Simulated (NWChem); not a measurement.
**CH3Br (SMILES CBr) at CAM-B3LYP/cc-pVTZ**

Wanted: energy and forces of CH3Br. The job is set up through an ASE script.

The results are computed with NWChem 7.3.0.

**The experiment to reproduce.**

From NIST CCCBDB, for the gas: dipole moment 1.81 D.

The results are compared with them further down.

### 1 Starting point

The species is CH3Br (5 atoms), meant as a singlet with charge 0. As SMILES, `CBr`. The shape is that of a PBE0-D4/def2-TZVP optimisation.

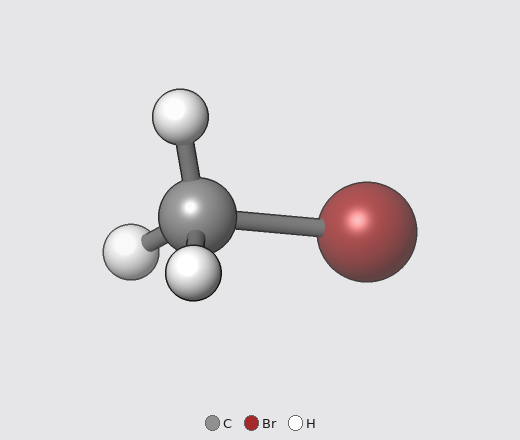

Viewed from a chosen angle; carbon grey, bromine red, hydrogen white.

### 2 Energy and forces at CAM-B3LYP/cc-pVTZ

Contents of run.py:

```python
from ase import Atoms
from ase.calculators.nwchem import NWChem

mol = Atoms('CBrHHH', positions=[
    [-0.106300, 0.123600, 0.088400],
    [1.001100, -1.164400, -0.833200],
    [0.516500, 0.973700, 0.351300],
    [-0.506300, -0.354100, 0.978000],
    [-0.905000, 0.421200, -0.584500],
])

calc = NWChem(
    label='nw',
    theory='dft',
    memory='2200 mb',
    basis='cc-pVTZ',
    basispar='spherical bse',
    dft={'xc': 'xcamb88 1.00 lyp 0.81 vwn_5 0.19 hfexch 1.00', 'cam': '0.33 cam_alpha 0.19 cam_beta 0.46', 'mult': '1', 'grid': 'fine', 'convergence': 'energy 1e-08', 'direct': None, 'iterations': '100', 'mulliken': None},
)
mol.calc = calc

forces = mol.get_forces()
e = mol.get_potential_energy()
print(f"E = {e:.6f} eV")
print("forces (eV/A):")
for s, f in zip(mol.symbols, forces):
    print(f"{s:2s} {f[0]:10.5f} {f[1]:10.5f} {f[2]:10.5f}")
print("dipole (e A):", mol.get_dipole_moment().round(4))
```

Run with:

```bash
$ export ASE_NWCHEM_COMMAND="nwchem PREFIX.nwi > PREFIX.nwo"
$ python run.py
```

What it wrote:

```text
E = -71136.772486 eV
forces (eV/A):
C    -0.10279    0.12418    0.09261
Br    0.07847   -0.09143   -0.06556
H    -0.08438   -0.08346   -0.01995
H     0.03322    0.06901   -0.09112
H     0.07544   -0.01831    0.08402
dipole (e A): [-0.2276  0.2647  0.1894]
```

The calculator wrote nw.nwi:

```
title "nw"

permanent_dir nw

scratch_dir nw

start nw

geometry units angstrom nocenter noautosym noautoz
  C  -1.0630000000000001e-01 1.2360000000000000e-01 8.8400000000000006e-02
  Br 1.0011000000000001e+00 -1.1644000000000001e+00 -8.3320000000000005e-01
  H  5.1649999999999996e-01 9.7370000000000001e-01 3.5130000000000000e-01
  H  -5.0629999999999997e-01 -3.5410000000000003e-01 9.7799999999999998e-01
  H  -9.0500000000000003e-01 4.2120000000000002e-01 -5.8450000000000002e-01
end

memory 2200 mb

basis spherical bse noprint
   * library cc-pVTZ
end

dft
  xc xcamb88 1.00 lyp 0.81 vwn_5 0.19 hfexch 1.00
  cam 0.33 cam_alpha 0.19 cam_beta 0.46
  mult 1
  grid fine
  convergence energy 1e-08
  direct
  iterations 100
  mulliken
end

task dft gradient
```

nw.nwo (excerpt; [...] marks lines left out):

```text
[...]
         Total DFT energy =    -2614.228191907240
[...]
  wavefunction    = closed shell
[...]
                         DFT ENERGY GRADIENTS
    atom               coordinates                        gradient
                 x          y          z           x          y          z
   1 C      -0.200878   0.233570   0.167052    0.001999  -0.002415  -0.001801
   2 Br      1.891805  -2.200397  -1.574520   -0.001526   0.001778   0.001275
   3 H       0.976043   1.840026   0.663861    0.001641   0.001623   0.000388
   4 H      -0.956768  -0.669152   1.848152   -0.000646  -0.001342   0.001772
   5 H      -1.710202   0.795953  -1.104545   -0.001467   0.000356  -0.001634
[...]
```

Wall time 4.4 min (1 thread of Intel Xeon Platinum 8488C (Sapphire Rapids), shared host); peak memory 0.2 GiB.

### 3 Summary of results

At CAM-B3LYP/cc-pVTZ:

```
                quantity           value
            total energy  -2614.22819 Eh
           dipole moment          1.91 D
             HOMO energy        -9.30 eV
             LUMO energy         1.05 eV
           HOMO–LUMO gap        10.34 eV
largest force on an atom      0.186 eV/Å
```

What this shows: Mulliken charges run from -0.26 on C1 to +0.12 on H3. Experiment gives 1.81 D for the dipole moment (NIST CCCBDB), so the computed value is 0.10 D (5 %) too high.
